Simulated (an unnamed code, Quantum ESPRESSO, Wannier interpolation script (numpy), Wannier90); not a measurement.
# Do two codes agree on the Hall response of MnPt3?, part 2 of 2

The same cell of MnPt3 goes through two programs. Which numbers are robust?

unnamed code, and Quantum ESPRESSO with Wannier90; PBE, plane waves, spinors with spin–orbit coupling; Wannier interpolation.

So far, Hall vector (S/cm): step 4 (Berry-phase sums) -557.

### 8. Wannier90

Level of this step: PBE plane-wave DFT on spinors with spin-orbit coupling, PseudoDojo norm-conserving fully relativistic potentials; Wannier functions (Wannier90).

Wannier90 first disentangles the subspace, then fixes the gauge.

Input file w.win:

```
num_wann = 72
num_bands = 146
exclude_bands = 1-32
dis_win_max = 64.56
dis_froz_max = 24.71
dis_num_iter = 200
dis_conv_tol = 1e-7
dis_mix_ratio = 0.8
num_iter = 200
conv_tol = 1e-6
conv_window = 4
num_print_cycles = 50
guiding_centres = true
spinors = true
spn_formatted = true
write_u_matrices = true
begin projections
f=0.000000,0.000000,0.000000:s;p;d
f=0.000000,0.500000,0.500000:s;p;d
f=0.500000,0.000000,0.500000:s;p;d
f=0.500000,0.500000,0.000000:s;p;d
end projections
begin unit_cell_cart
ang
 3.90000000 0.00000000 0.00000000
 0.00000000 3.90000000 0.00000000
 0.00000000 0.00000000 3.90000000
end unit_cell_cart
begin atoms_frac
Mn 0.00000000 0.00000000 0.00000000
Pt 0.00000000 0.50000000 0.50000000
Pt 0.50000000 0.00000000 0.50000000
Pt 0.50000000 0.50000000 0.00000000
end atoms_frac
mp_grid = 4 4 4
begin kpoints
 0.0000000000 0.0000000000 0.0000000000
 0.0000000000 0.0000000000 0.2500000000
 0.0000000000 0.0000000000 0.5000000000
 ... (the rest of the uniform mesh)
end kpoints
```

Started as:

```console
OMP_NUM_THREADS=1 mpirun -n 8 wannier90.x w > wannier90.out
```

The log of the run:

```text
[excerpt: banners, tables of k-points and intermediate centres left out]
                                    SYSTEM
                                    ------
                              Lattice Vectors (Ang)
                    a_1     3.900000   0.000000   0.000000
                    a_2     0.000000   3.900000   0.000000
                    a_3     0.000000   0.000000   3.900000
                   Unit Cell Volume:      59.31900  (Ang^3)
                        Reciprocal-Space Vectors (Ang^-1)
                    b_1     1.611073   0.000000   0.000000
[...]
 All done: wannier90 exiting
```

Numbers from this step:

| Item | Value |
| --- | --- |
| gauge-invariant spread | 53.59 Å² |
| diagonal spread | 9.83e-4 Å² |
| off-diagonal spread | 12.90 Å² |
| total spread | 66.49 Å² |

Interpolated by postw90 (geninterp) along a path through the zone, the model misses the run's bands near the Fermi energy by 6.7 meV r.m.s. (36 meV at most).

### 9. Interpolation on dense meshes

The same sums are made on Wannier90's model.

A script takes Wannier90's subspace and gauge as they are, with no iterations of its own, and reads the exact spin matrices. Pairs of states closer than 0.02 eV are damped in the spin and orbital sums (the key broadening serves the optics alone). Meshes are rounded to multiples of the Wannier mesh, and the results are averaged over the point group, which imposes its zeros and equalities. The key l_leaves_out drops the listed p shells from the orbital operator. Vectors are given as (σ_yz, σ_zx, σ_xy). The axis is that of the majority spin, which the programs print as a positive magnetization (up less down electrons); the magnetic moment of electrons points against their spin, so papers that count along it give the other sign.

Input file berry.in:

```
seed = w
model = wannier90
reduce_mesh = true
fermi_energy = 21.71363
temperature = 300
threads = 8
electrons = 37
moments = 2.178 2.178 2.178  0.064 0.066 0.066  0.066 0.064 0.066  0.066 0.066 0.064
meshes = 20 20 20  44 44 44  64 64 64
outer_window = 11.66 64.56
frozen_window = 11.66 24.71
l_leaves_out = 2 5 8 11  # p shells of the metals
broadening = 0.1
plane = -0.5 -0.0 -0.5  1 0 0  0 0 1
plane_points = 61
node_window = 0.2
node_mesh = 10
```

Started as:

```console
python berry.py berry.in
```

The log of the run:

```text
Wannier interpolation of Berry-phase quantities

 bands 146, functions 72, k-points 64 (4 4 4), neighbours 6
 states in the outer window: 134 to 145; frozen: 44 to 48
 subspace: Omega_I = 53.5888 A^2 [...]; least singular value of the projections 1.42e-01; [...]; share on the trial orbitals 0.9919
 total spread 66.4903 A^2
   n      centre (A)                     spread (A^2)
   1   -0.6002   -0.0482    0.0521     0.9276
   2   -0.6363    0.0202    0.0137     0.9580
   3   -0.0296   -0.0227   -0.6277     0.9513
   4   -0.0035    0.0022   -0.6437     0.9631
   5    0.6136   -0.0219    0.0144     0.9330
   6    0.6373    0.0099    0.0086     0.9573
[...]
sums are averaged over 12 operations of the point group (6 with time reversal)
 Fermi level of the model for 37 electrons at 300 K: 21.6795 eV (-34 meV from the typed one)
 model ready after 33 s

 anomalous Hall conductivity at the Fermi level (S/cm)
   mesh            T = 0: yz          zx          xy    |  T: yz          zx          xy       seconds   points summed
   20   20   20       -485.3      -485.3      -485.3  |      -546.3      -546.3      -546.3      32.2      8000
   44   44   44       -545.7      -545.7      -545.7  |      -541.1      -541.1      -541.1      38.2      9344
   64   64   64       -532.4      -532.4      -532.4  |      -558.0      -558.0      -558.0     104.7     26688
 mesh 20 20 20: spin Hall z:xy x:yz y:zx     279.6     279.6     279.6; orbital    1619.6    1619.6    1619.6; Nernst  -0.947  -0.947  -0.947
 mesh 44 44 44: spin Hall z:xy x:yz y:zx     256.4     256.4     256.4; orbital    1631.1    1631.1    1631.1; Nernst  -0.712  -0.712  -0.712
 mesh 64 64 64: spin Hall z:xy x:yz y:zx     261.2     261.2     261.2; orbital    1624.7    1624.7    1624.7; Nernst  -1.076  -1.076  -1.076
 largest part removed by the averaging on the shifted mesh 20 20 20 (noise of model and mesh): ahc 117, shc 61, ohc 25

 at the Fermi level, T = 300 K: states below 37.000, density of states 3.333 /eV a cell
 anomalous Nernst conductivity yz zx xy (A/(m K)):    -1.076    -1.076    -1.076
 plasma energies xx yy zz (eV):    5.148    5.148    5.148
 spin moment of the model (muB):    2.418    2.418    2.418
 orbital moment about the atoms (muB):   0.0253   0.0253   0.0253
 spin Hall conductivity ((hbar/e) S/cm); rows current, columns field
   x         0.0      144.8     -144.8
          -267.3       83.6      261.2
           267.3     -261.2      -83.6
   y       -83.6      267.3     -261.2
          -144.8        0.0      144.8
           261.2     -267.3       83.6
   z        83.6      261.2     -267.3
          -261.2      -83.6      267.3
           144.8     -144.8        0.0
 orbital (atom-centred) Hall conductivity ((hbar/e) S/cm); rows current, columns field
   x         0.0      -16.7       16.7
          -101.7       47.9     1624.7
           101.7    -1624.7      -47.9
   y       -47.9      101.7    -1624.7
            16.7        0.0      -16.7
          1624.7     -101.7       47.9
   z        47.9     1624.7     -101.7
         -1624.7      -47.9      101.7
           -16.7       16.7        0.0
[...]
curvature map on 61 x 61 points: largest |Omega| x y z (A^2)      729.0      729.3      714.9

 touching points of neighbouring bands within 0.2 eV: 35 found (63 s; the search isn't exhaustive)
    k (fractional)              lower band  E-EF (eV)  Chern number
   0.0142   0.0137   0.0138       30       0.177 line or unresolved
   0.0698   0.1263  -0.4119       38       0.180 line or unresolved
   0.0839  -0.4345   0.1166       38       0.186 line or unresolved
  -0.4349   0.1212   0.0840       38       0.169 line or unresolved
   0.0237   0.0241  -0.1981       35      -0.019       +1
  -0.1406  -0.0989  -0.1323       34      -0.140 line or unresolved
  -0.4806  -0.4802  -0.4789       38       0.052       -1
  -0.4689  -0.4666   0.4350       37       0.080       +1
  -0.4702   0.4357  -0.4637       37       0.081       +1
   0.4349  -0.4695  -0.4663       37       0.080       +1
  -0.0883   0.0567  -0.0875       32      -0.188       +1
   0.0575  -0.0877  -0.0875       32      -0.190       +1
  -0.0881  -0.0880   0.0561       32      -0.189       +1
   0.4832  -0.3551   0.3565       37       0.039 line or unresolved
   0.1209   0.1298   0.1219       34      -0.135 line or unresolved
   0.4849   0.3606  -0.3598       37       0.043       -1
  -0.3604   0.3592   0.4844       37       0.043 line or unresolved
  -0.3593   0.4847   0.3599       37       0.042       -1
   0.3619   0.4853  -0.3615       37       0.044       -1
  -0.4845  -0.3602   0.3598       37       0.043       +1
   0.3569  -0.3577   0.4837       37       0.041 line or unresolved
  -0.3556   0.3563  -0.4833       37       0.040 line or unresolved
  -0.3586  -0.4841   0.3583       37       0.041 line or unresolved
   0.3588  -0.3578  -0.4838       37       0.042 line or unresolved
  -0.4836   0.3568  -0.3583       37       0.041 line or unresolved
   0.3632  -0.4857  -0.3637       37       0.045       +1
   0.4447  -0.1240  -0.0882       38       0.148 line or unresolved
  -0.1276  -0.0641   0.4056       38       0.184 line or unresolved
  -0.3811  -0.3826  -0.4971       37       0.102       +1
  -0.4975  -0.3834  -0.3831       37       0.102       +1
   0.0001   0.0002   0.2235       36      -0.087       +1
   0.0001   0.2233   0.0000       36      -0.086       +1
   0.2234   0.0002   0.0001       36      -0.087       +1
   0.4959   0.4384   0.4165       37       0.091 line or unresolved
   0.4052   0.4945   0.4819       37       0.080       +1

 done after 312 s
```

Elapsed: 5.2 min, on 8 threads; peak memory 0.99 GiB.

Counting electrons on the dense mesh moves the Fermi energy by -34 meV from the typed one; the mesh and smearing of the self-consistent run and the miss of the model all enter. All sums of the script use the moved value.

The model follows the run's bands within 1.5 eV of the Fermi energy to 6.7 meV r.m.s. and 36 meV at worst, inside the 50 and 400 meV that were set as limits.

On the meshes from coarse to fine the Hall conductivity along the spin axis at 300 K reads -946, -937 and -967 S/cm. The last step changes it by about 3 %.

### 10. The two chains compared

Potentials: norm-conserving in the unnamed code, norm-conserving in Quantum ESPRESSO (the same PseudoDojo files). Cutoffs 1040 and 1115.7 eV, self-consistent meshes 6×6×6 and 6×6×6, smearing 0.05 and 0.05 eV.

```tsv
quantity	unnamed code	Quantum ESPRESSO
Hall conductivity along the spin axis (S/cm)	-964	-967
miss along the path near the Fermi energy, r.m.s. (eV)	0.005395	0.0067
```

The runs together, line yz. Anomalous Hall conductivity, yz against shift of the Fermi energy, zero at the neutral filling:

```tsv
shift of the Fermi energy (eV)	unnamed code (S/cm)	Quantum ESPRESSO (S/cm)
-1.4	483	501
-1.2	-100	-62.1
-1.0	-234	-186
-0.8	-620	-602
-0.6	-464	-486
-0.4	-928	-1052
-0.2	-1034	-1029
0.0	-557	-558
0.2	-415	-425
0.4	-369	-371
0.6	-168	-176
0.8	-222	-220
1.0	-189	-183
1.2	-154	-166
1.4	-55.4	-93.8
```

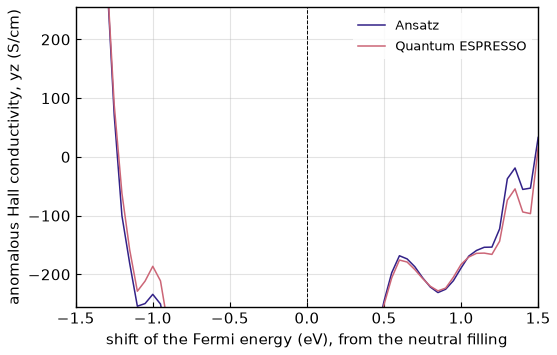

Anomalous Hall conductivity, yz against shift of the Fermi energy.

### 11. Size in conductance quanta

The volume an atom is 14.83 Å³, and its cube root, d = 2.46 Å, serves as a length scale. One conductance quantum over that length gives (e²/h)/d = 3.874×10⁻⁵ S / 2.46×10⁻⁸ cm = 1575 S/cm. The computed -967 S/cm is -0.61 of that. For a sample with a resistivity of 50 μΩ cm (σ = 2×10⁴ S/cm, a value assumed for the example) the Hall angle would be -967/20000 = -4.8 %.

### 12. What came out

```
Hall conductivity along the spin axis, unnamed          : -964 S/cm
Hall conductivity along the spin axis, Quantum ESPRESSO : -967 S/cm
```

In words: The Hall conductivities, -964 and -967, differ by 0.31 % of the larger, which lies inside the last mesh step of the sums (40), so no difference between the programs is shown. A shift of the Fermi energy by ±0.1 eV moves the largest component of the unnamed-code model between -787 and -409 S/cm, so doping, disorder or another functional can change it much. Leaving out the off-diagonal position elements (the tight-binding limit) moves the Hall vector by 0.050 %. The Nernst value follows the slope of the Hall curve: the Mott formula on that slope gives -2.0 A/(m K) against -1.9 from the full integral. Over the scan the two curves (yz) lie furthest apart at a shift of -0.35 eV (-1076 against -1243), which is 13 % of the larger curve's peak. Both models are summed by one script on like meshes, so this tests the states and the Wannier functions, not the sum. The spin operators differ too: projected for the unnamed code, exact for Quantum ESPRESSO. postw90, at 0 K, on coarse meshes and at the typed Fermi energy (+34 meV from the one used above), gives a Hall vector of (-700, -689, -724) S/cm on 16×16×16; sums at 0 K on such meshes scatter, so these are rough checks. The self-consistent runs give net moments of 4.13 and 4.12 μB a cell. No headline spin Hall value is taken, since the listed components don't have their spin along these moments. Only the intrinsic part is computed; wherever there are carriers, scattering adds side-jump and skew parts of either sign. The typed magnetic state was kept; it was not shown to be the lowest, and a real sample may order otherwise.

[Logs and program files are shortened in this print: banners, set-up blocks, solver, clock and traceback lines can be left out without a mark of their own.]

[Logs are printed without paths, hosts, clocks, repeated set-up lines and the standing remarks that a program may print on its own settings, such as how far it seeks lower states.]

[Hosts, paths, dates, database ids (printed as entryN), source tags and the programs' standing remarks are cut or masked in the printed files.]

[Where a cell is said to come from a database of computed structures, the database is the Materials Project.]

[Lattice constants of own cells that a recipe calls measured were typed without a cited source.]

[This study's Quantum ESPRESSO runs used version 7.5.]
